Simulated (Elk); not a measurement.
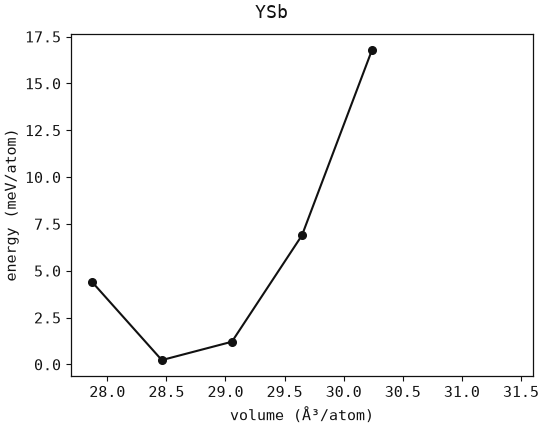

The figure shows the energy against volume for YSb, space group Fm-3m (No. 225).

Cell as given: a = 4.377 Å, b = 4.377 Å, c = 4.377 Å, α = 60.00°, β = 60.00°, γ = 60.00°; 2 atoms.

Computed with Elk 11.2.3 (patched build): all-electron LAPW DFT, no spin polarisation; energies at scaled volumes of the given cell, shape and fractions fixed, counted from the fit's minimum, third-order Birch-Murnaghan fit. Level: PBEsol.

- k mesh: 8×8×8
- occupations: Fermi–Dirac
- smearing width: 0.05 eV
- potentials: APW+lo converged
- program settings: rgkmax 10

The points at volume 30.83 Å³/atom and 31.43 Å³/atom are left out of the plot. What values does the calculation give there?

| volume (Å³/atom) | energy (meV/atom) |
| --- | --- |
| 30.83 | 30.51 |
| 31.43 | 47.64 |

Time and hardware: the PBEsol equation of state behind this (2 atoms in its input) took 8 min of wall time on 2 threads of Intel Xeon Platinum 8375C (Ice Lake). Command: `OMP_NUM_THREADS=2 elk`. The host was shared with other jobs.
